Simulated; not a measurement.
# Single-point calculation of K2PdF6 (part 1 of 2)

System: K2PdF6 (9 atoms in the cell).
Method: DFT LDA+U+J, scalar-relativistic, plane waves, PAW, U = 2 eV, J = 0.5 eV on Pd atom 3 d, spin-polarised.

The structure derives from an entry of the Crystallography Open Database. It belongs to a series of runs on one base structure; here: natural orbitals of the symmetric run, filled by rank. Figures and captions count atoms from 1; the log counts them from 0 in places.

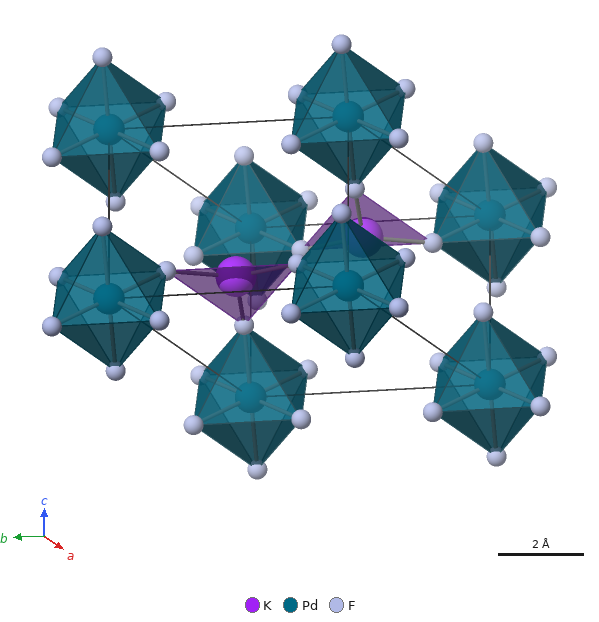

*The structure as given in the input (polyhedral view of the cell of the calculation, seen at an oblique angle; polyhedra are completed across the faces of the cell).*

### Key numbers

```json
{"quantity": "outcome", "value": "converged"}
{"quantity": "space group (tolerance 0.01 Å)", "value": "P-3m1 (164)"}
{"quantity": "electrons treated", "value": "78"}
{"quantity": "free energy", "value": "−14591.1082 eV"}
{"quantity": "Fermi energy", "value": "4.651 eV"}
{"quantity": "gap on the k-point mesh", "value": "2.93 eV"}
{"quantity": "net moment of the cell", "value": "0.00 μB"}
{"quantity": "integrated absolute moment", "value": "0.00 μB"}
{"quantity": "pressure", "value": "40.07 GPa"}
{"quantity": "largest force (length of the vector)", "value": "6.052 eV/Å"}
{"quantity": "hardware", "value": "4 threads of Arm Neoverse V2, 24 GiB of memory available, shared host"}
{"quantity": "wall time", "value": "14 s (CPU time 52 s)"}
{"quantity": "peak memory", "value": "0.65 GiB"}
```

### Notes

The program warns: some starting moments were not kept; the typed occupations were not kept; the occupation matrices lower the symmetry.

### The input
```yaml
crystal:
  lattice:
    - [5.71700172, 0.0, 0.0]
    - [-2.85850086, 4.95106873, 0.0]
    - [0.0, 0.0, 4.66700043]
  atoms:
    - { symbol: K, position: [0.6666666667, 0.3333333333, 0.7] }
    - { symbol: K, position: [0.3333333333, 0.6666666667, 0.3] }
    - { symbol: Pd, position: [0.0, 0.0, 0.0], spin: 4.0 }
    - { symbol: F, position: [0.15, 0.85, 0.24] }
    - { symbol: F, position: [0.15, 0.3, 0.24] }
    - { symbol: F, position: [0.7, 0.85, 0.24] }
    - { symbol: F, position: [0.85, 0.15, 0.76] }
    - { symbol: F, position: [0.3, 0.15, 0.76] }
    - { symbol: F, position: [0.85, 0.7, 0.76] }
basis:
  ecutwfc: 420
  ecutrho_ratio: 4
kpoints:
  mp_grid: { grid: [4, 4, 4] }
hamiltonian:
  xc: lda
  hubbard:
    sites:
      - { site: 2, l: d, u: 2.0, j: 0.5, starting_ns: [{ spin: up, occupation_matrix: s2up }, { spin: down, occupation_matrix: s2down }] }
    occupation_matrices:
      s2up:
        matrix:
          - [0.97, 0.0, 0.0, 0.0, 0.0]
          - [0.0, 0.97, 0.0, 0.0, 0.0]
          - [0.0, 0.0, 0.97, 0.0, 0.0]
          - [0.0, 0.0, 0.0, 0.97, 0.0]
          - [0.0, 0.0, 0.0, 0.0, 0.97]
      s2down:
        matrix:
          - [0.02, 0.0, 0.0, 0.0, 0.0]
          - [0.0, 0.29998, 0.0, 0.0, -0.43312]
          - [0.0, 0.0, 0.02, 0.0, 0.0]
          - [0.0, 0.0, 0.0, 0.02, 0.0]
          - [0.0, -0.43312, 0.0, 0.0, 0.69002]
    ns_hold: { iters: 10 }
scf:
  occupations: { method: gaussian, width: 0.05 }
  lower_state_search: "off"
  max_iter: 150
output:
  forces: true
  stress: true
  eigenvalues: true
  populations: true
  hubbard: { sites: [{ site: 2, l: d }] }
  write_density: true
  write_potential: true
  elf: true
  volumetric_format: npy
magnetization:
  spin_polarized: true
```

Launched with:
```bash
dft run input.yaml --threads 4 --pin off --max-ram 6144MiB --backend cpu --events-out ev --progress --plain --runs-dir out
```

### What the program printed
```
Warning: crystal.symmetry: narrowed to the stabiliser of the occupation matrices — unitary ops 12 → 4; lowered by the specified shell (site 2, l: d); largest admitted image defect 4.4e-16, smallest excluded 5.0e-1 — at a splitting's scale: the group the occupation matrices' own texture admits
K: projections on atomic orbitals take those of the free atom [Ne] 3s2 3p6 4s1, of charge +0.00 (hamiltonian.pseudopotentials.projection_atoms); the dataset's partial waves leave at most 2.3e-7 of an orbital's norm unspanned inside its sphere
Pd: projections on atomic orbitals take those of the free atom [Ar 3d10] 4s2 4p6 4d10, of charge +0.00 (hamiltonian.pseudopotentials.projection_atoms); the dataset's partial waves leave at most 1.0e-5 of an orbital's norm unspanned inside its sphere
F: projections on atomic orbitals take those of the free atom [He] 2s2 2p5, of charge +0.00 (hamiltonian.pseudopotentials.projection_atoms); the dataset's partial waves leave at most 1.6e-8 of an orbital's norm unspanned inside its sphere
Engine: dft, aarch64-unknown-linux-gnu
Pseudopotentials: kind: paw
Pseudopotential: K, paw, valence charge 9, recommended cutoff 420 eV (normal), K.paw
Pseudopotential: Pd, paw, valence charge 18, recommended cutoff 420 eV (normal), Pd.paw
Pseudopotential: F, paw, valence charge 7, recommended cutoff 420 eV (normal), F.paw
Functional definition: SPW92
  exchange = slater_x
  correlation = pw_c
Crystal: 9 atoms, lattice volume = 132.101 Å³
Basis set: ecut = 420 eV, 2631 PW (Γ)
Bands: 50, of which v1, the nominal top of the filled ones, is band 39 counted from 1 (38 counted from 0)
Symmetry: 4 space group operations
k-points: 24 of 64
Non-local potential: K, projectors of the file, l = 0: 3, l = 1: 2, l = 2: 2
Non-local potential: Pd, projectors of the file, l = 0: 2, l = 1: 2, l = 2: 2, l = 3: 1
Non-local potential: F, projectors of the file, l = 0: 2, l = 1: 2, l = 2: 1
PAW form: soft (Blöchl's): semilocal exchange-correlation on the pseudo side does not see the compensation charge
PAW frozen core: K, regenerated for the run's functional, and the local potential with it (the file was generated under x = pbe(κ = 0.804, μ = 0.2195149727645171), c = pbe(β = 0.06672455060314922))
PAW frozen core: Pd, regenerated for the run's functional, and the local potential with it (the file was generated under x = pbe(κ = 0.804, μ = 0.2195149727645171), c = pbe(β = 0.06672455060314922))
PAW frozen core: F, regenerated for the run's functional, and the local potential with it (the file was generated under x = pbe(κ = 0.804, μ = 0.2195149727645171), c = pbe(β = 0.06672455060314922))
PAW one-centre angular grid: K, 110 points (default); XC on 64 Gauss nodes
PAW one-centre angular grid: Pd, 590 points (default); XC on 64 Gauss nodes
PAW one-centre angular grid: F, 110 points (default); XC on 64 Gauss nodes
Initial density: superposition of atomic densities (chi_scale 0.1, normalization cell, long waves kept (reshape's long-wave potential 0.03 eV rms))
Starting moments: Σ|m| = 4 μB on 1 of 9 sites
Initial wavefunctions: pseudopotential atomic-orbital guess
Functional: x = slater, c = lda
SCF iter   1: F=—  HF=-14596.936332 eV  |F-HF|=—  |Δ(HF+E_count)|=         —  Δρ=1.18e-1 (↑1.18e-1 ↓9.86e-2)  dr2=2.91e1  dr2_m=9.11e0  M=0.001 μB ∫|m|=0.905 μB  β_m=0.30  ethr=3.10e-3  ⟨swp⟩=9.2  Hψ=11096  notcnv=0  defer=16
preconditioner: auto → Resta (q_TF=auto, 2.499 Å⁻¹)  ε∞=4.0  [insulator: Δε(μ)=0.155 eV  Ē_g=15.089 eV  σ=0.050 eV  W_gap=0.97  n_scr=26 (ndim 8)  ℏωp=26.2 eV  f_vac=0.186  D(μ)=0.05/eV (n_scr^D=0)  ε∞_Penn≈4.0]
spin=Collinear: Resta preconditioning applied to the charge; magnetization (m = ρ↑ − ρ↓) channel mixes plain (no charge-response kernel on spin).
SCF iter   2: F=—  HF=-14591.684364 eV  |F-HF|=—  |Δ(HF+E_count)|=    5.25e0  Δρ=7.52e-2 (↑7.52e-2 ↓7.05e-2)  dr2=9.79e0  dr2_m=4.73e0  M=0.000 μB ∫|m|=0.785 μB  β_m=0.30  ethr=3.10e-3  ⟨swp⟩=3.1  Hψ=5011  notcnv=0  defer=242
SCF iter   3: F=—  HF=-14588.908122 eV  |F-HF|=—  |Δ(HF+E_count)|=    2.78e0  Δρ=5.12e-2 (↑4.16e-2 ↓5.12e-2)  dr2=9.30e-1  dr2_m=2.37e0  M=0.000 μB ∫|m|=0.733 μB  β_m=0.30  ethr=3.10e-3  ⟨swp⟩=4.3  Hψ=5091  notcnv=0  defer=249
SCF iter   4: F=—  HF=-14588.846750 eV  |F-HF|=—  |Δ(HF+E_count)|=   6.14e-2  Δρ=3.37e-2 (↑3.15e-2 ↓3.37e-2)  dr2=1.46e-1  dr2_m=1.24e0  M=0.000 μB ∫|m|=0.662 μB  β_m=0.30  ethr=1.19e-3  ⟨swp⟩=3.0  Hψ=4684  notcnv=0  defer=304
SCF iter   5: F=—  HF=-14588.958090 eV  |F-HF|=—  |Δ(HF+E_count)|=   1.11e-1  Δρ=2.43e-2 (↑2.43e-2 ↓2.27e-2)  dr2=3.55e-2  dr2_m=6.60e-1  M=0.000 μB ∫|m|=0.597 μB  β_m=0.30  ethr=1.88e-4  ⟨swp⟩=2.4  Hψ=3490  notcnv=0  defer=304
SCF iter   6: F=—  HF=-14589.028427 eV  |F-HF|=—  |Δ(HF+E_count)|=   7.03e-2  Δρ=1.72e-2 (↑1.69e-2 ↓1.72e-2)  dr2=3.59e-3  dr2_m=3.50e-1  M=0.000 μB ∫|m|=0.553 μB  β_m=0.30  ethr=4.56e-5  ⟨swp⟩=2.0  Hψ=3830  notcnv=0  defer=304
SCF iter   7: F=—  HF=-14589.067907 eV  |F-HF|=—  |Δ(HF+E_count)|=   3.95e-2  Δρ=1.25e-2 (↑1.25e-2 ↓1.24e-2)  dr2=1.32e-3  dr2_m=1.88e-1  M=0.000 μB ∫|m|=0.518 μB  β_m=0.30  ethr=4.60e-6  ⟨swp⟩=2.1  Hψ=3113  notcnv=0  defer=304
Mixer restart at iter 7: flushing history
spin-set hold released at iteration 7 (site moments contracting): the magnetisation degrees of freedom join the quasi-Newton model from the next iteration; the mixer history was flushed
SCF iter   8: F=—  HF=-14589.088961 eV  |F-HF|=—  |Δ(HF+E_count)|=   2.11e-2  Δρ=9.18e-3 (↑9.18e-3 ↓9.09e-3)  dr2=7.68e-4  dr2_m=1.01e-1  M=0.000 μB ∫|m|=0.492 μB  β_m=0.65  ethr=1.69e-6  ⟨swp⟩=2.0  Hψ=3103  notcnv=0  defer=304
SCF iter   9: F=—  HF=-14589.113897 eV  |F-HF|=—  |Δ(HF+E_count)|=   2.49e-2  Δρ=5.47e-4 (↑3.53e-4 ↓5.47e-4)  dr2=9.17e-5  dr2_m=2.34e-4  M=0.000 μB ∫|m|=0.415 μB  β_m=0.82  ethr=9.84e-7  ⟨swp⟩=2.5  Hψ=4441  notcnv=0  defer=304
SCF iter  10: F=—  HF=-14589.114024 eV  |F-HF|=—  |Δ(HF+E_count)|=   1.26e-4  Δρ=3.04e-4 (↑3.04e-4 ↓1.09e-4)  dr2=1.71e-4  dr2_m=1.81e-5  M=0.000 μB ∫|m|=0.410 μB  β_m=0.81  ethr=1.18e-7  ⟨swp⟩=2.0  Hψ=4304  notcnv=0  defer=304
SCF iter  11: F=—  HF=-14589.114018 eV  |F-HF|=—  |Δ(HF+E_count)|=   5.81e-6  Δρ=1.74e-4 (↑1.02e-4 ↓1.74e-4)  dr2=8.58e-5  dr2_m=2.95e-6  M=0.000 μB ∫|m|=0.409 μB  β_m=0.81  ethr=1.18e-7  ⟨swp⟩=2.0  Hψ=3968  notcnv=0  defer=304
Mixer restart at iter 11: flushing history
SCF iter  12: F=—  HF=-14589.120322 eV  |F-HF|=—  |Δ(HF+E_count)|=         —  Δρ=2.82e-4 (↑2.21e-4 ↓2.82e-4)  dr2=2.89e-4  dr2_m=1.94e-6  M=0.000 μB ∫|m|=0.409 μB  β_m=0.81  ethr=1.10e-7  ⟨swp⟩=2.5  Hψ=3372  notcnv=0  defer=304
SCF iter  13: F=—  HF=-14591.002436 eV  |F-HF|=—  |Δ(HF+E_count)|=    1.88e0  Δρ=4.30e-3 (↑4.30e-3 ↓4.16e-3)  dr2=4.89e-3  dr2_m=1.77e-2  M=0.000 μB ∫|m|=0.184 μB  β_m=0.57  ethr=1.10e-7  ⟨swp⟩=3.7  Hψ=5818  notcnv=0  defer=304
SCF iter  14: F=—  HF=-14591.089071 eV  |F-HF|=—  |Δ(HF+E_count)|=   8.66e-2  Δρ=3.01e-3 (↑2.09e-3 ↓3.01e-3)  dr2=1.23e-3  dr2_m=7.64e-3  M=0.000 μB ∫|m|=0.099 μB  β_m=0.95  ethr=1.10e-7  ⟨swp⟩=3.0  Hψ=6510  notcnv=0  defer=304
SCF iter  15: F=—  HF=-14591.111643 eV  |F-HF|=—  |Δ(HF+E_count)|=   2.26e-2  Δρ=2.38e-3 (↑2.38e-3 ↓1.52e-3)  dr2=1.77e-2  dr2_m=2.68e-4  M=0.000 μB ∫|m|=0.013 μB  β_m=0.74  ethr=1.10e-7  ⟨swp⟩=3.0  Hψ=5927  notcnv=0  defer=304
SCF iter  16: F=—  HF=-14591.108245 eV  |F-HF|=—  |Δ(HF+E_count)|=   3.40e-3  Δρ=3.97e-4 (↑9.99e-5 ↓3.97e-4)  dr2=1.85e-4  dr2_m=4.83e-5  M=0.000 μB ∫|m|=0.006 μB  β_m=0.76  ethr=1.10e-7  ⟨swp⟩=3.0  Hψ=5888  notcnv=0  defer=304
SCF iter  17: F=—  HF=-14591.108232 eV  |F-HF|=—  |Δ(HF+E_count)|=   1.23e-5  Δρ=9.46e-5 (↑9.46e-5 ↓8.36e-5)  dr2=2.09e-5  dr2_m=1.11e-6  M=0.000 μB ∫|m|=0.001 μB  β_m=0.64  ethr=1.10e-7  ⟨swp⟩=2.0  Hψ=3920  notcnv=0  defer=304
SCF iter  18: F=—  HF=-14591.108227 eV  |F-HF|=—  |Δ(HF+E_count)|=   5.60e-6  Δρ=2.13e-5 (↑2.13e-5 ↓1.98e-5)  dr2=8.44e-8  dr2_m=4.44e-7  M=0.000 μB ∫|m|=0.000 μB  β_m=0.82  ethr=1.28e-10  ⟨swp⟩=17.0  Hψ=21046  notcnv=0
iter 19 did not close the SCF: its close was put off for a magnetic moment that had not settled (scf_convergence_deferred on its scf_iter line)
SCF iter  19: F=-14591.108227 eV  HF=-14591.108227 eV  |F-HF|=3.30e-8  |Δ(HF+E_count)|=   2.40e-7  Δρ=6.54e-6 (↑2.31e-6 ↓6.54e-6)  dr2=4.33e-8  dr2_m=9.32e-9  M=0.000 μB ∫|m|=0.000 μB  β_m=0.75  ethr=1.08e-10  ⟨swp⟩=7.3  Hψ=12838  notcnv=0
iter 20 did not close the SCF: its close was put off for a magnetic moment that had not settled (scf_convergence_deferred on its scf_iter line)
SCF iter  20: F=-14591.108227 eV  HF=-14591.108227 eV  |F-HF|=1.91e-10  |Δ(HF+E_count)|=   9.27e-9  Δρ=1.03e-6 (↑1.03e-6 ↓6.01e-7)  dr2=1.58e-9  dr2_m=4.27e-10  M=0.000 μB ∫|m|=0.000 μB  β_m=0.76  ethr=5.55e-11  ⟨swp⟩=5.0  Hψ=12856  notcnv=0
SCF iter  21: F=-14591.108227 eV  HF=-14591.108227 eV  |F-HF|=2.02e-10  |Δ(HF+E_count)|=  3.75e-10  Δρ=2.38e-7 (↑2.38e-7 ↓2.30e-7)  dr2=1.88e-10  dr2_m=4.61e-11  M=0.000 μB ∫|m|=0.000 μB  ethr=2.03e-12  ⟨swp⟩=4.1  Hψ=10960  notcnv=0
WARN: the starting moments were not kept: the SCF closed with an absolute magnetisation of 4.4e-6 μB, where they sum to 4 μB in size (1 site). That is at most 0.1 of that sum. Measured as dr2_m measures the in/out step, that magnetisation stands 9.1e-12 eV from none, at or under the dr2_threshold of 1.0e-7 eV: it is no larger than a step whose dr2_m would equal this threshold. The system may hold no moment; this SCF shows only that its start led to no more than that. To try another start: raise the starting moments (crystal.atoms[].spin, magnetization.per_species, magnetization.initial_magnetization, or on a non-collinear deck that types none of these the spinor_matrix: blocks that start its atoms; where the total moment is fixed, keep their sum and leave initial_magnetization as it is; typed ones take the place of any that the run laid by itself, positive ones on a crystal's lanthanoids without a Hubbard term where scf.initial_density.shell_occupations: [] is typed) or, if the notice of its spin-set hold's release reads "site moments contracting" or "site moments show no strong build", lengthen the hold (scf.mixing.spin_hold: { on: { confirm: 4 } }). Each may lead to a state that holds a moment. A second SCF, from the converged charge density, with the starting moments and any scf.initial_density.shell_occupations laid on it anew, would have followed, and was not run: the deck does not ask for one (magnetization.retry_lost_moments is false, the default). To let it run, set magnetization.retry_lost_moments: true and run the deck again, where that key's refused combinations let it; where memory then withholds it, that run's warning says so.
SCF 1 converged in 21 iterations: F = -14591.108227 eV  dr2 = 1.88e-10
  greatest PAW one-centre occupation: 0.998 electrons in one spin orbital (limit 2), on the Pd atom at site 2 (counted from 0), in its partial waves of l = 0
```

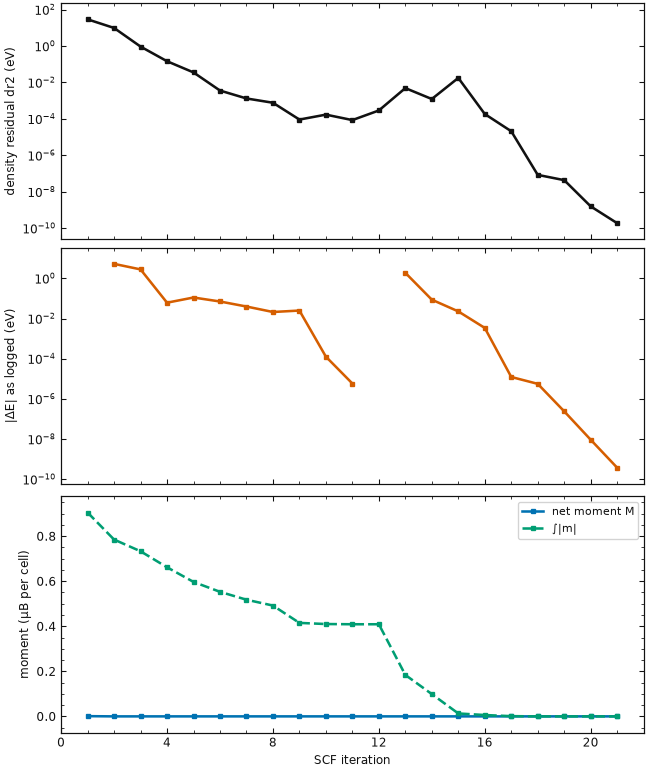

*Convergence of the self-consistent field: density residual dr2, size of the energy change and magnetic moment against the SCF iteration.*

The residual falls unevenly and jumps up by a factor of two or more 3 times on the way down. The net moment stays at 0.0 μB per cell, and ∫|m| falls to zero.
